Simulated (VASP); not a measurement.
# Atoms in ZnWO₄

ZnWO₄, monoclinic, space group P2/c (No. 13), with a = 4.673 Å, b = 5.724 Å, c = 4.921 Å and β = 90.6°. The picture shows the structure after relaxing cell and atoms with r²SCAN in VASP.

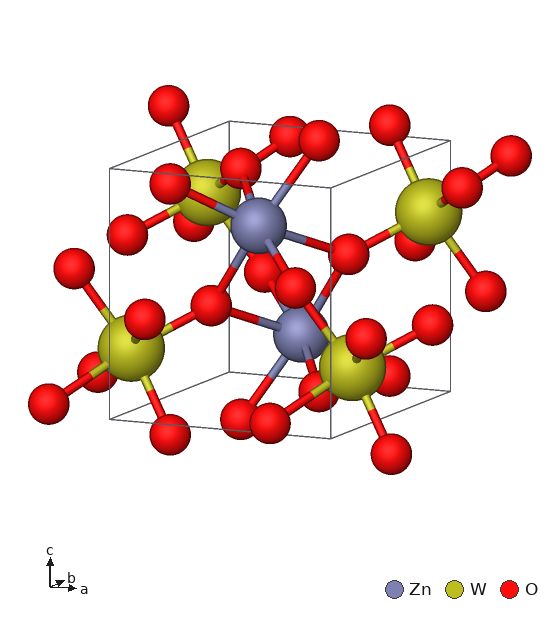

Thin lines mark the conventional cell. Atoms beyond the cell are drawn where they complete the neighbours of those inside.

**How many O atoms surround each Zn, and how far away?** Six O, four at 2.03–2.07 Å and two at 2.21 Å.

**How many O atoms surround each W, and how far away?** Six O, four at 1.79–1.91 Å and two at 2.14 Å.

Run time: 21 min on 8 MPI ranks of Intel Xeon Platinum 8488C (Sapphire Rapids), shared host (VASP, cell relaxation, r2SCAN, ZnWO4, 12 atoms, k-mesh 4×4×4, cutoff 560 eV).
